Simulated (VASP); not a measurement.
# Where the states of TaN lie

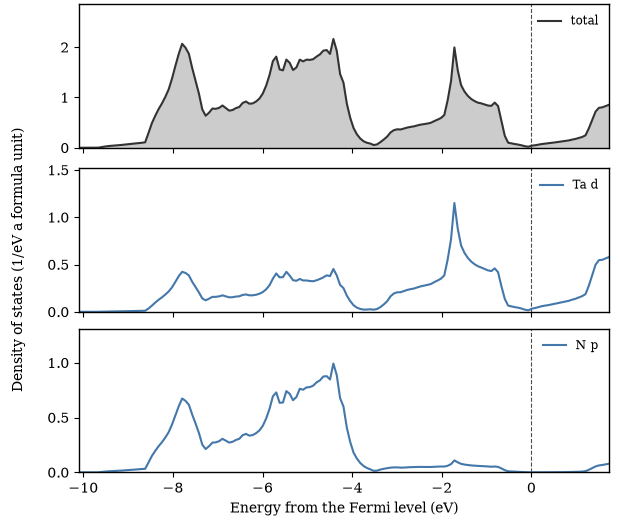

TaN in the hexagonal space group P6̄m2; a = 2.941 Å and c = 2.889 Å. Computed with r²SCAN in VASP (a plane-wave cutoff of 520 eV and 18 × 18 × 16 k-points). The cell was relaxed with r²SCAN. Zero is the Fermi level.

At the Fermi level there are 0.039 states per eV and formula unit; within 0.3 eV of it the states are mostly Ta d (about 80 %). The Fermi level lies in a dip, since the 2 eV below it average 0.72. From about −9.6 eV up to zero the filled states follow one another without a break and hold 8 electrons a formula unit. The uppermost eV alone is mostly Ta d (about 55 %). The run's other 8 electrons a formula unit lie deeper. Shares are parts of the total, and like the curves by orbital they count only what lies inside spheres round the atoms. No spin–orbit coupling is included, which for Ta changes the states noticeably.

Measured cost: 4.8 min on 2 MPI ranks of AMD EPYC 9R14 (Zen 4), shared host (VASP, SCF and DOS, r2SCAN, TaN, 2 atoms, k-mesh 18×18×16, cutoff 520 eV).
